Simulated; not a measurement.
# CH8Al2Si: one molecule under many settings, part 2 of 2

Gaussian basis; the settings change from run to run. The steps go on from the part before.

### 9 RPBE/ANO-RCC-VTZP

This run has atoms shaken by 0.08 Å, D3(BJ) dispersion.

File in.yaml:

```yaml
crystal:
  periodic: [false, false, false]
  atoms:
    - {symbol: C, position_ang: [-0.929642, 1.736849, -0.148144]}
    - {symbol: Si, position_ang: [0.274266, 1.149614, 1.096095]}
    - {symbol: Al, position_ang: [1.032350, -1.219985, 0.639441]}
    - {symbol: Al, position_ang: [0.333622, -2.595182, -1.219024]}
    - {symbol: H, position_ang: [-0.642477, 1.708877, -1.210208]}
    - {symbol: H, position_ang: [-1.451611, 2.748723, 0.146927]}
    - {symbol: H, position_ang: [-1.866936, 1.077325, -0.314019]}
    - {symbol: H, position_ang: [-0.234778, 1.328709, 2.484985]}
    - {symbol: H, position_ang: [1.547794, 2.010299, 1.102839]}
    - {symbol: H, position_ang: [2.189480, -1.701388, 1.796050]}
    - {symbol: H, position_ang: [-1.091742, -3.495436, -1.234311]}
    - {symbol: H, position_ang: [0.946555, -2.683692, -2.755595]}
basis:
  gaussian: {orbitals: ANO-RCC-VTZP}
hamiltonian: {xc: {name: RPBE}, dispersion: d3bj}
output: {forces: true}
```

Command:

```console
$ dft run in.yaml --threads 4 --pin off --events-out ev --progress --plain --max-ram 10444MiB
```

Output, shortened:

```text
Functional definition: RPBE
  name "RPBE"
  cite "Hammer, Hansen & Nørskov, Phys. Rev. B 59, 7413 (1999) doi:10.1103/PhysRevB.59.7413"
  cite "Perdew, Burke & Ernzerhof, Phys. Rev. Lett. 77, 3865 (1996) doi:10.1103/PhysRevLett.77.3865"
[...]
1750 factors; their error is unknown
[...]
mean field -22278.27882523 eV, -818.7116460673 hartree, gradient 3.6e-5 eV, S^2 0.000000; 0 other end points of the search recorded, 0 dependent functions left out
[...]
reference -22278.27891778 eV, -818.7116494686 hartree; 27, 27 occupied and 217, 217 virtual orbitals, 1750 factors
Total energy: -22279.83824700 eV, -818.7689537606 hartree
Relativity: scalar
Atom 0 at    -0.929642     1.736849    -0.148144 Å, force    -3.698319     0.954322    -0.968807 eV/Å
Atom 1 at     0.274266     1.149614     1.096095 Å, force     1.319224    -0.739249     0.292250 eV/Å
Atom 2 at     1.032350    -1.219985     0.639441 Å, force     0.940605     0.975790     1.743809 eV/Å
Atom 3 at     0.333622    -2.595182    -1.219024 Å, force    -1.018504    -1.191671    -1.670346 eV/Å
Atom 4 at    -0.642477     1.708877    -1.210208 Å, force     0.701160     0.657514     0.183824 eV/Å
Atom 5 at    -1.451611     2.748723     0.146927 Å, force     1.206596    -1.382353    -0.722025 eV/Å
Atom 6 at    -1.866936     1.077325    -0.314019 Å, force     1.115198     0.360909     0.982744 eV/Å
Atom 7 at    -0.234778     1.328709     2.484985 Å, force    -0.228726    -0.070115     0.154455 eV/Å
Atom 8 at     1.547794     2.010299     1.102839 Å, force    -0.378704    -0.213850    -0.159674 eV/Å
Atom 9 at     2.189480    -1.701388     1.796050 Å, force    -0.576721     0.114406    -0.595008 eV/Å
Atom 10 at    -1.091742    -3.495436    -1.234311 Å, force     0.577751     0.382131     0.236493 eV/Å
Atom 11 at     0.946555    -2.683692    -2.755595 Å, force     0.040439     0.152167     0.522285 eV/Å
Dipole moment:    -0.111370     0.116959    -0.031427 e Å
```

It took 4 s on 4 threads of INTEL XEON PLATINUM 8581C at 2.10GHz, shared host; peak memory 0.51 GiB.

Largest force 3.940 eV/Å, dipole 0.79 D.

### 10 wB97/def2-mTZVP

Options: charge +1, multiplicity 2, atoms shaken by 0.15 Å.

File in.yaml:

```yaml
crystal:
  periodic: [false, false, false]
  atoms:
    - {symbol: C, position_ang: [-0.903861, 1.704164, -0.223658]}
    - {symbol: Si, position_ang: [0.245847, 1.426357, 1.010117]}
    - {symbol: Al, position_ang: [1.169234, -1.082168, 0.791466]}
    - {symbol: Al, position_ang: [0.141282, -2.662229, -1.392129]}
    - {symbol: H, position_ang: [-0.666218, 1.635801, -1.247452]}
    - {symbol: H, position_ang: [-1.250798, 2.665998, -0.004643]}
    - {symbol: H, position_ang: [-1.982009, 1.187652, -0.355885]}
    - {symbol: H, position_ang: [-0.269963, 1.159816, 2.473516]}
    - {symbol: H, position_ang: [1.724349, 2.170944, 1.317206]}
    - {symbol: H, position_ang: [2.188969, -1.588883, 1.695688]}
    - {symbol: H, position_ang: [-1.024381, -3.474430, -1.164732]}
    - {symbol: H, position_ang: [0.773492, -2.768803, -2.627382]}
basis:
  gaussian: {orbitals: def2-mTZVP}
total_charge: 1
magnetization: {spin_polarized: true, initial_magnetization: 1}
hamiltonian: {xc: {name: wB97}}
output: {forces: true}
```

Launched as before.

Output, shortened:

```text
Functional definition: wB97
  name "wB97"
  cite "Chai & Head-Gordon, J. Chem. Phys. 128, 084106 (2008) doi:10.1063/1.2834918"
  cite "Becke, J. Chem. Phys. 107, 8554 (1997) doi:10.1063/1.475007"
[...]
  # The coefficients of nought are those of the uniform gas.
[...]
      + integral(e_c_pw_opposite_spin*poly(b97_u_opposite, 1, cos1, cos2, cos3, cos4))
1212 factors; their error is unknown
449 factors; integrals over basis functions are off by at most 1.6e-5 eV
[...]
mean field -22227.12495753 eV, -816.8317761030 hartree, gradient 2.6e-5 eV, S^2 0.772142; 2 other end points of the search recorded, 0 dependent functions left out
[...]
reference -22227.12494248 eV, -816.8317755496 hartree; 27, 26 occupied and 82, 83 virtual orbitals, 1212 factors
Total energy: -22227.12494248 eV, -816.8317755496 hartree
[...]
Atom 2 at     1.169234    -1.082168     0.791466 Å, force    -1.574762     0.627547    -1.837805 eV/Å
Atom 3 at     0.141282    -2.662229    -1.392129 Å, force     0.173585     1.567025     2.862584 eV/Å
Atom 4 at    -0.666218     1.635801    -1.247452 Å, force     1.236747     0.471435    -1.268347 eV/Å
Atom 5 at    -1.250798     2.665998    -0.004643 Å, force    -0.541398     2.238848    -0.158775 eV/Å
Atom 6 at    -1.982009     1.187652    -0.355885 Å, force     2.545366     0.409923     1.418079 eV/Å
Atom 7 at    -0.269963     1.159816     2.473516 Å, force     0.211092     0.301676    -1.449447 eV/Å
Atom 8 at     1.724349     2.170944     1.317206 Å, force    -2.320413    -0.901307    -1.031740 eV/Å
Atom 9 at     2.188969    -1.588883     1.695688 Å, force     1.501409    -0.746795     1.446396 eV/Å
Atom 10 at    -1.024381    -3.474430    -1.164732 Å, force    -2.107997    -1.196744     0.908080 eV/Å
Atom 11 at     0.773492    -2.768803    -2.627382 Å, force     2.117129     0.163063    -3.155433 eV/Å
Dipole moment:    -0.036824    -0.015541    -0.118281 e Å
```

Run time: 4.1 s. Hardware: 4 threads of INTEL XEON PLATINUM 8581C at 2.10GHz, shared host; peak memory 0.4 GiB.

Largest force 6.460 eV/Å, ⟨S²⟩ 0.772.

### 11 The runs in one table

```
               level  charge  multiplicity  geometry  functions  energy (eV)   time
     r2SCANh/pcseg-2       0             1    shaken        244   -22235.989  2.5 s
   B97M-V/def2-mTZVP      -1             2   relaxed        109   -22234.426  9.5 s
    B97M-V/6-31++G**       0             1   relaxed        136   -22232.237  2.8 s
    PBE0/def2-mTZVPP       0             3    shaken        130   -22224.061  1.9 s
 r2SCAN0/aug-cc-pVTZ       0             1    shaken        380   -22230.359   42 s
r2SCAN0/x2c-TZVPPall       0             1   relaxed        269   -22276.339  3.9 s
      B2PLYP/cc-pVDZ       0             1    scaled        108   -22225.719  1.2 s
   RPBE/ANO-RCC-VTZP       0             1    shaken        244   -22279.838    4 s
     wB97/def2-mTZVP       1             2    shaken        109   -22227.125  4.1 s
```

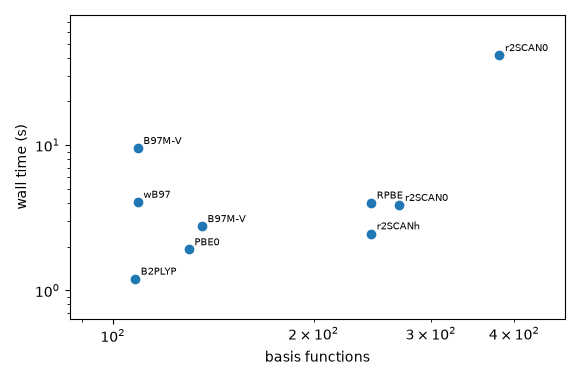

Wall time against the number of basis functions (shared host).

### 12 Summary of results

What follows sums up all 2 parts.

| quantity | value |
| --- | --- |
| runs | 9 |
| quickest | B2PLYP/cc-pVDZ, 1.2 s |
| slowest | r2SCAN0/aug-cc-pVTZ, 42 s |
| spread of total energies, same state and geometry | 44.1 eV |
| dipole, same state and geometry | 0.58 to 0.68 D |

**Reading.** Run time spans a factor of 35, from B2PLYP/cc-pVDZ to r2SCAN0/aug-cc-pVTZ. The jobs differ in tasks and options as well as level. Total energies at one charge and spin differ by 44 eV between levels, so only differences within one level mean anything. Some of these runs are scalar-relativistic and others not, which shifts the totals of all-electron atoms past neon by eV; core potentials, where a basis has them, take the core out of the total altogether. At the PBE0-D4/def2-TZVP geometry and in the same state, runs without warnings or point charges leave forces up to 0.18 eV/Å (r2SCAN0/x2c-TZVPPall), against 19.1 eV/Å where the atoms were moved.

Hardware for the timed runs behind this: 4 threads of Intel Xeon Platinum 8581C. The machines were shared with other jobs. The program was a development build.
